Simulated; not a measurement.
# How the atoms sit in Li₁₅Ge₄

Li₁₅Ge₄ (space group I4̄3d, No. 220); a = 10.602 Å. The picture shows the structure after relaxing cell and atoms with PBEsol.

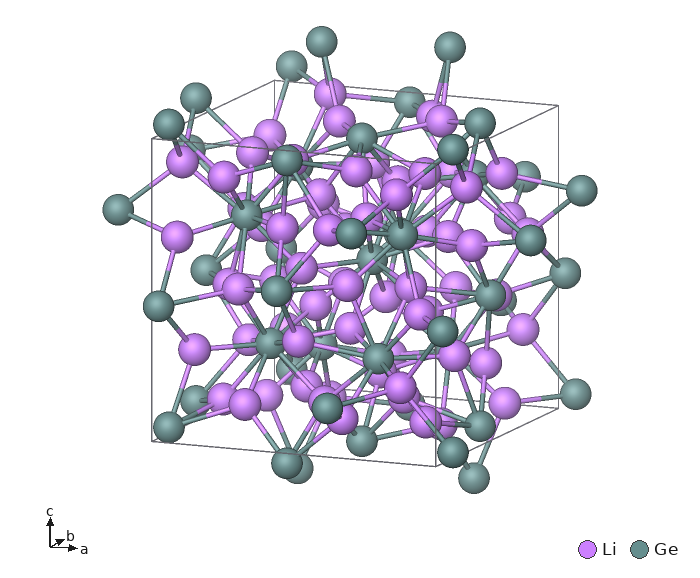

The frame is the conventional cell. Atoms beyond the cell are drawn where they complete the neighbours of those inside.

Of the 60 Li atoms in the cell, 48 have three Ge neighbours, one at 2.62 Å and two at 2.72–2.80 Å, in a flat triangle. The other 12 have four Ge neighbours, 2.86 Å away, at the corners of a tetrahedron. Each Ge is bound to twelve Li. Taken together, the bonds run through the whole crystal in three dimensions.

With 4 formula units in a cell of 1191.7 Å³ the density is 2.20 g/cm³. The run says nothing on whether this crystal structure is the stable one.

The run (cell relaxation, PBEsol, Li15Ge4, 38 atoms, k-mesh 5×5×5, cutoff 420 eV) took 67 s on 4 threads of Intel Xeon Platinum 8259CL at 2.50GHz (Skylake/Cascade Lake), shared host.
